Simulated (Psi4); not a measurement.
# C4H6 (methylenecyclopropane) at wB97X/def2-SVP

What is the vertical ionisation energy of C4H6 (methylenecyclopropane) at wB97X/def2-SVP? 

The calculation is run with Psi4 1.11.

1 further run of the same task is left out (set aside as unsound or not needed).

**Measured values to compare with.**

From NIST CCCBDB, for the gas: dipole moment 0.4 D.

The results are compared with them further down.

### Step 1. The structure to begin with

C4H6 has 10 atoms, charge 0, and is taken as a singlet. SMILES: `C=C1CC1`. The coordinates come from a PBE0-D4/def2-TZVP relaxation.

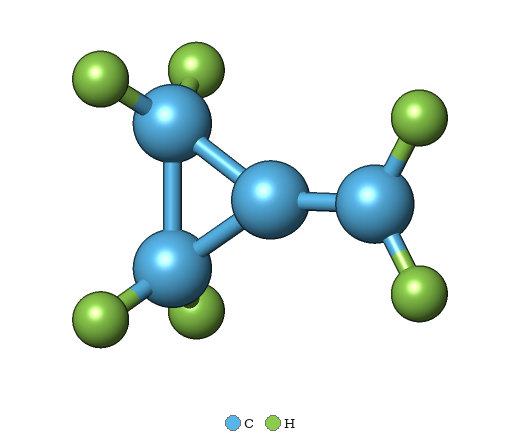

The structure, seen from a chosen angle (carbon blue, hydrogen green).

### Step 2. Energy and gradient at wB97X/def2-SVP

The input, c4h6.xyz:

```xyz
10
C4H6
C     -1.246550     0.749310    -0.827290
C     -0.267200     0.160900    -0.177320
C      0.559730    -1.024530     0.014480
C      0.756050     0.233700     0.858730
H     -1.784520     0.237140    -1.617880
H     -1.546990     1.765000    -0.593050
H      0.122140    -1.892780     0.496620
H      1.316520    -1.257730    -0.727620
H      1.642590     0.831980     0.674530
H      0.448240     0.197000     1.898790
```

The input, job.py:

```python
import psi4

psi4.set_memory('2200 MB')
psi4.set_num_threads(1)
psi4.set_output_file('run.log', False)

with open('c4h6.xyz') as f:
    atoms = ''.join(f.readlines()[2:])
molecule = psi4.geometry('0 1\n' + atoms + 'symmetry c1')

psi4.set_options({
    'basis': 'def2-SVP',
    'puream': True,
    'e_convergence': 1e-09,
    'd_convergence': 1e-08,
    'scf_type': 'pk',
    'dft_radial_points': 99,
    'dft_spherical_points': 590,
})

E, wfn = psi4.gradient("wb97x", return_wfn=True)
print('gradient / Eh bohr^-1')
print(E.np.round(6))
print(f'energy = {wfn.energy():.10f} Eh')
```

On the command line:

```
$ python job.py
```

run.log:

```text
[...]
  Running in c1 symmetry.
[...]
  Nuclear repulsion =  109.841328026257159
[...]
  Multiplicity = 1
[...]
  Nalpha       = 15
  Nbeta        = 15
[...]
    Number of basis functions: 86
[...]
   @RKS iter   1:  -155.66897887617421   -3.27641e-01   5.59347e-03 ADIIS/DIIS
[...]
   @RKS iter  11:  -155.80770690710912   -8.81073e-13   2.06009e-09 DIIS
[...]
    Orbital Energies [Eh]
    ---------------------
    Doubly Occupied:
       1A    -10.281638     2A    -10.277098     3A    -10.277030
       4A    -10.264884     5A     -0.995168     6A     -0.838251
       7A     -0.726217     8A     -0.646176     9A     -0.594196
      10A     -0.576223    11A     -0.542919    12A     -0.474397
      13A     -0.414164    14A     -0.393220    15A     -0.359205
[...]
  @RKS Final Energy:  -155.80770690710912
   => Energetics <=
    Nuclear Repulsion Energy =            109.8413280262571590
    One-Electron Energy =                -425.2109129237301772
    Two-Electron Energy =                 175.8854272066661792
    DFT Exchange-Correlation Energy =     -16.3235492163022577
    Empirical Dispersion Energy =           0.0000000000000000
    VV10 Nonlocal Energy =                  0.0000000000000000
    Total Energy =                       -155.8077069071091216
[...]
 Multipole Moments:
 ------------------------------------------------------------------------------------
     Multipole            Electronic (a.u.)      Nuclear  (a.u.)        Total (a.u.)
 ------------------------------------------------------------------------------------
 L = 1.  Multiply by 2.5417464519 to convert [e a0] to [Debye]
 Dipole X            :         -0.3015520            0.4120741            0.1105221
 Dipole Y            :          0.1820019           -0.2484925           -0.0664906
 Dipole Z            :         -0.2000713            0.2734950            0.0734237
 Magnitude           :                                                    0.1484156
[...]
  -Total Gradient:
     Atom            X                  Y                   Z
    ------   -----------------  -----------------  -----------------
       1        0.002738995246    -0.001652026873     0.001806041275
       2       -0.000811655717     0.000523496842    -0.000528038166
       3       -0.001267992661    -0.002811999887    -0.002678787979
       4       -0.000247487505     0.003690076266     0.001675488392
       5        0.003241524626     0.003341097502     0.004892122713
       6        0.001724879725    -0.006334005087    -0.001590737625
       7        0.002970398234     0.005639723431    -0.003012365989
       8       -0.004791630721     0.001509829560     0.004935197022
       9       -0.005652034164    -0.004021144515     0.001230164922
      10        0.002104205199     0.000109426103    -0.006723008057
[...]
```

Standard output:

```text
gradient / Eh bohr^-1
[[ 0.002739 -0.001652  0.001806]
 [-0.000812  0.000523 -0.000528]
 [-0.001268 -0.002812 -0.002679]
 [-0.000247  0.00369   0.001675]
 [ 0.003242  0.003341  0.004892]
 [ 0.001725 -0.006334 -0.001591]
 [ 0.00297   0.00564  -0.003012]
 [-0.004792  0.00151   0.004935]
 [-0.005652 -0.004021  0.00123 ]
 [ 0.002104  0.000109 -0.006723]]
energy = -155.8077069071 Eh
```

It took 41 s on 1 thread of AMD EPYC 7R43 (Zen 3), shared host; peak memory 0.99 GiB.

### Step 3. The doublet cation, same level

The input, calc.inp:

```
memory 2.2 GB

molecule geom {
  1 2
  C
  C 1 R2
  C 2 R3 1 A3
  C 2 R4 1 A4 3 D4
  H 1 R5 2 A5 4 D5
  H 1 R6 5 A6 2 D6
  H 3 R7 2 A7 1 D7
  H 3 R8 7 A8 2 D8
  H 4 R9 2 A9 1 D9
  H 4 R10 9 A10 2 D10

  R2 = 1.314463
  R3 = 1.458028
  A3 = 148.38186
  R4 = 1.457992
  A4 = 148.42113
  D4 = -179.97703
  R5 = 1.084787
  A5 = 121.23259
  D5 = -179.99495
  R6 = 1.084785
  A6 = 117.52188
  D6 = -179.99236
  R7 = 1.085266
  A7 = 118.69947
  D7 = -73.37819
  R8 = 1.085277
  A8 = 114.39593
  D8 = -148.15507
  R9 = 1.085275
  A9 = 118.69993
  D9 = -73.4053
  R10 = 1.085274
  A10 = 114.39247
  D10 = -148.15121
  symmetry c1
}

set globals {
  basis def2-SVP
  reference uks
  puream true
  e_convergence 1e-09
  d_convergence 1e-08
  scf_type pk
  dft_radial_points 99
  dft_spherical_points 590
  maxiter 100
}

energy_value, wavefunction = gradient("wb97x", return_wfn=True)
oeprop(wavefunction, "MULLIKEN_CHARGES", "LOWDIN_CHARGES", "QUADRUPOLE", title="WB97X")
```

On the command line:

```
$ psi4 -i calc.inp -o calc.out -n 1
```

calc.out, shortened:

```text
[...]
  Running in c1 symmetry.
[...]
  Nuclear repulsion =  109.841319143534506
[...]
  Multiplicity = 2
[...]
  Nalpha       = 15
  Nbeta        = 14
[...]
    Number of basis functions: 86
[...]
   @UKS iter   1:  -155.37945435072174   -3.81171e-02   3.98427e-03 DIIS/ADIIS
[...]
   @UKS iter  16:  -155.45057171454312   -8.55493e-12   3.17353e-09 DIIS
[...]
   @S^2 Observed:                7.522002993E-01
[...]
  @UKS Final Energy:  -155.45057171454312
   => Energetics <=
    Nuclear Repulsion Energy =            109.8413191435345055
    One-Electron Energy =                -417.4458420448405604
    Two-Electron Energy =                 168.3421496543142553
    DFT Exchange-Correlation Energy =     -16.1881984675513380
    Empirical Dispersion Energy =           0.0000000000000000
    VV10 Nonlocal Energy =                  0.0000000000000000
    Total Energy =                       -155.4505717145431163
[...]
  -Total Gradient:
     Atom            X                  Y                   Z
    ------   -----------------  -----------------  -----------------
       1        0.000007174589    -0.000009646965     0.097195279752
       2        0.000007390786     0.000047242091    -0.124237593803
       3        0.000021264825    -0.018108711020     0.007448151909
       4       -0.000035239401     0.018073459162     0.007452050872
       5       -0.000018528700     0.007779658238     0.005107151788
       6        0.000011867522    -0.007784774874     0.005101339093
       7        0.007915933841     0.006867285615     0.000486127455
       8       -0.007918031515     0.006856547230     0.000489314894
       9       -0.007912253854    -0.006862455570     0.000480412255
      10        0.007920480134    -0.006858621338     0.000489381360
[...]
 Multipole Moments:
[...]
  Mulliken Charges: (a.u.)
   Center  Symbol    Alpha    Beta     Spin     Total
       1     C     3.22220  2.61282  0.60938  0.16498
       2     C     3.19908  2.81925  0.37983 -0.01833
       3     C     3.02108  3.02974 -0.00866 -0.05082
       4     C     3.02105  3.02970 -0.00865 -0.05075
       5     H     0.40944  0.42985 -0.02041  0.16071
       6     H     0.40943  0.42984 -0.02041  0.16073
       7     H     0.42943  0.41221  0.01722  0.15836
       8     H     0.42944  0.41218  0.01726  0.15838
       9     H     0.42942  0.41221  0.01722  0.15837
      10     H     0.42943  0.41219  0.01725  0.15838
[...]
```

It took 69 s on 1 thread of AMD EPYC 7R43 (Zen 3), shared host; peak memory 0.99 GiB.

### Step 4. What came out

At wB97X/def2-SVP:

| quantity | value |
| --- | --- |
| singlet C4H6: total energy | -155.80771 Eh |
| singlet C4H6: dipole moment | 0.38 D |
| singlet C4H6: HOMO energy | -9.77 eV |
| singlet C4H6: LUMO energy | 2.58 eV |
| singlet C4H6: HOMO–LUMO gap | 12.35 eV |
| singlet C4H6: largest force on an atom | 0.363 eV/Å |
| doublet cation: total energy | -155.45057 Eh |
| doublet cation: HOMO energy (highest over α and β) | -17.56 eV |
| doublet cation: LUMO energy (lowest over α and β) | -9.67 eV |
| doublet cation: ⟨S²⟩ | 0.752 |
| doublet cation: largest force on an atom | 6.389 eV/Å |
| vertical ionisation energy (to the doublet cation) | 9.718 eV |

**Reading.** Removing an electron at fixed nuclei costs 9.72 eV (938 kJ/mol). The largest force (singlet C4H6) is 0.36 eV/Å: the shape isn't a stationary point for this species at this level. The negative HOMO energy of the first species, 9.77 eV, lies 0.06 eV above that difference. At wB97X/def2-SVP: The measured dipole moment is 0.40 D (NIST CCCBDB); the computed value is 0.02 D (6 %) too low.
